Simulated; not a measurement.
Single-point calculation of ZrS

System: ZrS (4 atoms in the cell).
Method: DFT PBEsol, scalar-relativistic, plane waves, PAW, no spin polarisation.

The structure derives from an entry of the Crystallography Open Database. It belongs to a series of runs on one base structure; here: a zone-boundary wave of random shape, sigma 0.25 A. Figures and captions count atoms from 1; the log counts them from 0 in places.

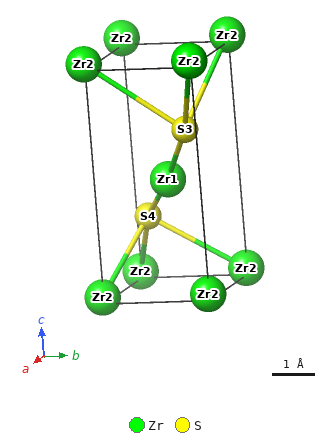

**Figure 1.** The structure as given in the input (ball-and-stick view of the cell of the calculation, seen slightly off an axis; atoms are numbered from 1 in the order of the input).

Input:
```yaml
crystal:
  lattice:
    - [0.0, -2.5830753501, -2.5830753501]
    - [-2.5830753501, 0.0, -2.5830753501]
    - [2.5830753501, 2.5830753501, -5.1661507002]
  atoms:
    - { symbol: Zr, position: [0.5010661138, 0.509223939, 0.4716477995] }
    - { symbol: Zr, position: [-0.0010661138, 0.990776061, 0.0283522005] }
    - { symbol: S, position: [0.7095144316, 0.786126331, 0.7049657765] }
    - { symbol: S, position: [0.2904855684, 0.213873669, 0.2950342235] }
basis:
  ecutwfc: 420
kpoints:
  mp_grid: { grid: [12, 12, 12] }
hamiltonian:
  xc: pbesol
scf:
  occupations: { method: gaussian, width: 0.15 }
output:
  forces: true
  stress: true
  eigenvalues: true
```

Machine: 1 thread of Intel Xeon @ 2.50GHz (Skylake/Cascade Lake), 189 GiB of memory available, shared host.

Command:
```bash
dft run input.yaml --threads 1 --pin off --max-ram 2560MiB --backend cpu --events-out ev --progress --plain --runs-dir out
```

Log:
```
Engine: dft, x86_64-unknown-linux-gnu
Pseudopotentials: kind: paw
Pseudopotential: Zr, paw, valence charge 12, recommended cutoff 420 eV (normal), Zr.paw
Pseudopotential: S, paw, valence charge 6, recommended cutoff 420 eV (normal), S.paw
Functional definition: PBEsol
  exchange = pbesol_x
  correlation = pbesol_c
Crystal: 4 atoms, lattice volume = 68.940 Å³
Basis set: ecut = 420 eV, 1297 PW (Γ), exchange–correlation on 50×50×90 points (8 copies of the dense FFT grid, shifted against one another)
Bands: 22, of which v1, the nominal top of the filled ones, is band 18 counted from 1 (17 counted from 0)
Symmetry: 1 space group operations
Space group: P1 (ITA 1), of the structure as read, at distance tolerance 4.1e-5 Å
k-points: 868 of 1728 (time reversal used)
Non-local potential: Zr, projectors of the file, l = 0: 3, l = 1: 2, l = 2: 2, l = 3: 2
Non-local potential: S, projectors of the file, l = 0: 2, l = 1: 2, l = 2: 2
PAW form: soft (Blöchl's): semilocal exchange-correlation on the pseudo side does not see the compensation charge
PAW frozen core: Zr, regenerated for the run's functional, and the local potential with it (the file was generated under x = pbe(κ = 0.804, μ = 0.2195149727645171), c = pbe(β = 0.06672455060314922))
PAW frozen core: S, regenerated for the run's functional, and the local potential with it (the file was generated under x = pbe(κ = 0.804, μ = 0.2195149727645171), c = pbe(β = 0.06672455060314922))
PAW one-centre angular grid: Zr, 590 points (default); XC on 64 Gauss nodes
PAW one-centre angular grid: S, 110 points (default); XC on 64 Gauss nodes
Initial density: superposition of atomic densities (neutral atoms: chi_scale 0, normalization atom), corrected by the library's trained network
Initial wavefunctions: pseudopotential atomic-orbital guess
Functional: x = pbesol(κ = 0.804, μ = 0.12345679012345678), c = pbesol(β = 0.046)
SCF iter   1: F=—  HF=-10031.768732 eV  |F-HF|=—  |Δ(HF+E_count)|=         —  Δρ=6.57e-3  dr2=7.25e-2  ethr=1.77e-3  ⟨swp⟩=5.0  Hψ=86624  notcnv=0
preconditioner: auto → Kerker (q_TF=auto, 2.448 Å⁻¹)  [metal: Δε(μ)=0.001 eV  Ē_g=7.856 eV  σ=0.150 eV  W_gap=0.01  n_scr=22 (ndim 8)  ℏωp=20.0 eV  f_vac=0.000  D(μ)=2.40/eV (n_scr^D=22)]
SCF iter   2: F=—  HF=-10031.758403 eV  |F-HF|=—  |Δ(HF+E_count)|=   1.03e-2  Δρ=3.34e-3  dr2=9.94e-3  ethr=2.01e-4  ⟨swp⟩=1.0  Hψ=26040  notcnv=0
SCF iter   3: F=—  HF=-10031.756757 eV  |F-HF|=—  |Δ(HF+E_count)|=   1.65e-3  Δρ=1.24e-3  dr2=2.26e-3  ethr=2.76e-5  ⟨swp⟩=2.0  Hψ=27883  notcnv=0
SCF iter   4: F=—  HF=-10031.756379 eV  |F-HF|=—  |Δ(HF+E_count)|=   3.78e-4  Δρ=2.81e-4  dr2=1.26e-4  ethr=6.28e-6  ⟨swp⟩=2.7  Hψ=26618  notcnv=0
SCF iter   5: F=—  HF=-10031.756357 eV  |F-HF|=—  |Δ(HF+E_count)|=   2.21e-5  Δρ=6.72e-5  dr2=5.30e-6  ethr=3.50e-7  ⟨swp⟩=2.2  Hψ=25337  notcnv=0
SCF iter   6: F=—  HF=-10031.756368 eV  |F-HF|=—  |Δ(HF+E_count)|=   1.12e-5  Δρ=1.46e-5  dr2=2.25e-7  ethr=1.47e-8  ⟨swp⟩=2.1  Hψ=26497  notcnv=0
SCF iter   7: F=-10031.756368 eV  HF=-10031.756368 eV  |F-HF|=3.10e-9  |Δ(HF+E_count)|=   1.04e-8  Δρ=3.16e-6  dr2=1.08e-8  ethr=2.78e-10  ⟨swp⟩=5.1  Hψ=79225  notcnv=0
SCF 1 converged in 7 iterations: F = -10031.756368 eV  dr2 = 1.08e-8
  greatest PAW one-centre occupation: 0.996 electrons in one spin orbital (limit 2), on the Zr atom at site 0 (counted from 0), in its partial waves of l = 0
SCF converged after 7 iterations
Free energy (F): -10031.756368 eV
Harris-Foulkes:  -10031.756368 eV  (|F-HF|=3.10e-9)
Internal energy: -10031.728735 eV  (E = F + TS)
E sigma→0 (E₀):  -10031.742551 eV
Entropy (-TS):   -0.027633 eV (-6.908 meV/atom)
Fermi energy:    15.131001 eV
--- Per-component energies (eV) ---
  E_band       = -121.010386
  E_kinetic    = 899.299890
  E_local      = -1443.410686  (includes V_loc(G=0)·N_el)
  E_nonlocal   = 219.892762
  E_hartree    = 471.426170
  E_xc         = -521.027985
  E_vxc        = -565.973168  (∫ρ·V_xc dr)
  E_paw        = -6969.321215  (= ΣΔE_a)
  E_vpaw       = -173.670256  (= ΣTr[D̂ρ^β])
  E_aug_tail   = 0.000050  (compensation charges beyond the density's cutoff)
  E_ewald      = -2689.043060
  E_core_change = 0.455339  (= ΣΔE_core)
  E_smearing   = -0.027633  (= −TS)
  E_closure    = 0.000000  (closes the sum)
  Σ components = -10031.756368   (vs F -10031.756368, Δ=0.00e0)
--- Forces (eV/Å), atoms counted from 1 ---
  atom   1  Zr     0.42450520    -0.49429246    -1.41906106
  atom   2  Zr     0.34055086    -0.15343118    -0.37005564
  atom   3  S      2.47307758     0.77724801    -2.71254058
  atom   4  S     -3.23811418    -0.12952618     4.50163258
  max |Σ_I F_I| component: 2.47e-5 eV/Å
--- Stress (GPa, compression-positive) ---
       13.576216      -0.229876       4.557655
       -0.229876      -0.457346       0.296034
        4.557655       0.296034      19.470716
  P = ⅓ Tr σ = 10.8632 GPa (108.632 kbar)
--- Band table (eV; the first three rows and the last of 868) ---
  k-point 0: bands = ["-34.6160", "-34.2424", "-12.9707", "-12.6042", "-12.5898", "-12.5314", "-12.4451", "-12.3151", "-1.0291", "1.1695", "6.8763", "8.4487", "8.5464", "11.5646", "11.9806", "12.0944", "13.5194", "13.7490", "13.9641", "14.6655", "14.8810", "16.8163"]
  k-point 1: bands = ["-34.6160", "-34.2425", "-12.9658", "-12.6042", "-12.5896", "-12.5320", "-12.4492", "-12.3166", "-1.0106", "1.1375", "6.9357", "8.4599", "8.5605", "11.4571", "11.9041", "11.9780", "13.5526", "13.7980", "13.9944", "14.7718", "14.9842", "16.6683"]
  k-point 2: bands = ["-34.6158", "-34.2426", "-12.9517", "-12.6042", "-12.5891", "-12.5334", "-12.4610", "-12.3202", "-0.9574", "1.0487", "7.1068", "8.4913", "8.6006", "11.1568", "11.6825", "11.7523", "13.6397", "13.9007", "14.0554", "15.0723", "15.2629", "16.3885"]
  k-point 867: bands = ["-34.5951", "-34.2146", "-13.0682", "-12.8207", "-12.7357", "-12.6519", "-12.5012", "-12.3872", "0.2606", "0.8486", "7.5692", "8.7584", "9.2063", "9.3267", "9.7705", "10.3423", "13.2293", "14.8957", "15.7001", "16.5335", "17.0168", "17.2770"]
```

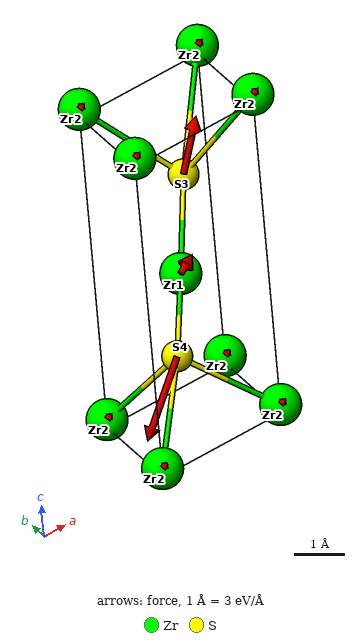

**Figure 2.** Forces on the atoms as red arrows (ball-and-stick view of the cell of the calculation, seen slightly off an axis; atoms are numbered from 1 in the order of the input). The largest act on S4 (5.55 eV/Å); S3 (3.75 eV/Å). The geometry is not a stationary point of this energy.

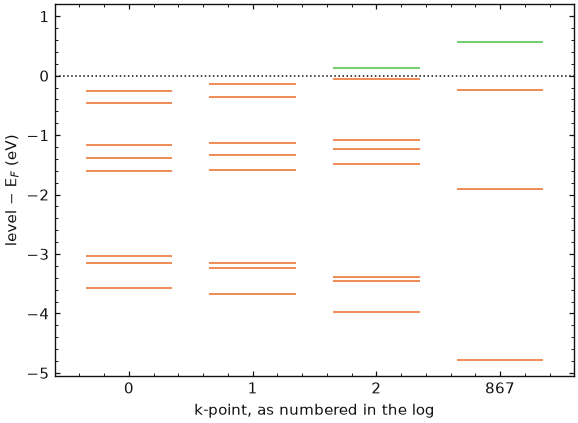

**Figure 3.** Kohn–Sham levels near the Fermi level (dotted) at the few k-points that the log prints; levels within 0.02 eV of each other stand side by side. The system is metallic on the full mesh.

Key numbers:

```csv
quantity,value
outcome,converged
space group (tolerance 0.01 Å),P1 (1)
electrons treated,36
free energy,−10031.7564 eV
Fermi energy,15.131 eV
gap on the k-point mesh,none (metallic)
pressure,10.86 GPa
largest force (length of the vector),5.547 eV/Å
wall time,3.3 min
peak memory,1.3 GiB
```
